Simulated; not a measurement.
# Band structure of Bi₂Te₃

Tellurobismuthite (Bi₂Te₃), trigonal, space group R3̄m (No. 166), with a = 4.386 Å and c = 30.497 Å. The bands below were taken from a PBE calculation by the program (a plane-wave cutoff of 420 eV and 9 × 9 × 9 k-points). Dots are the computed points. Zero is the top of the valence band.

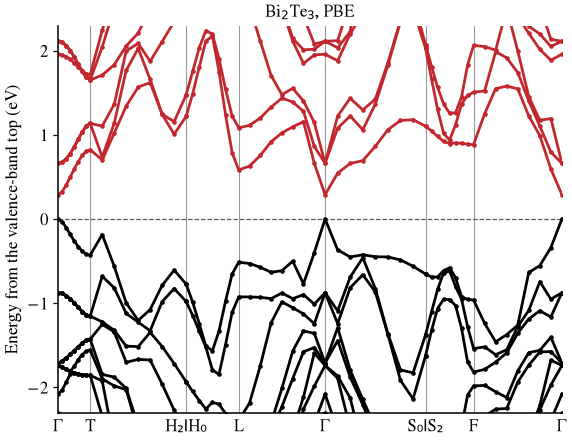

Both band edges lie at Γ on this path. The smallest gap on the path, 0.29 eV, is a vertical one to within 0.01 eV. Spin–orbit coupling is left out; with Bi and Te in the crystal it would split and shift some of these bands, gaps included.

| point | highest filled (eV) | lowest empty (eV) | difference (eV) |
| --- | --- | --- | --- |
| Γ | 0.00 | 0.29 | 0.29 |
| T | −0.43 | 0.82 | 1.25 |
| H₂ | −0.78 | 1.22 | 1.99 |
| H₀ | −0.78 | 1.22 | 1.99 |
| L | −0.51 | 0.58 | 1.10 |
| S₀ | −0.66 | 1.10 | 1.76 |
| S₂ | −0.66 | 1.10 | 1.76 |
| F | −0.96 | 0.88 | 1.85 |

What the underlying runs cost (PBE, Bi2Te3, 5 atoms, k-mesh 9×9×9, cutoff 420 eV), all on 4 threads of Arm Neoverse V2, shared host:

| run | dense mesh | wall time |
| --- | --- | --- |
| relaxation of atoms | – | 31 s |
| SCF, dense-mesh levels and bands, from a saved state | 12×12×12 | 25 s |
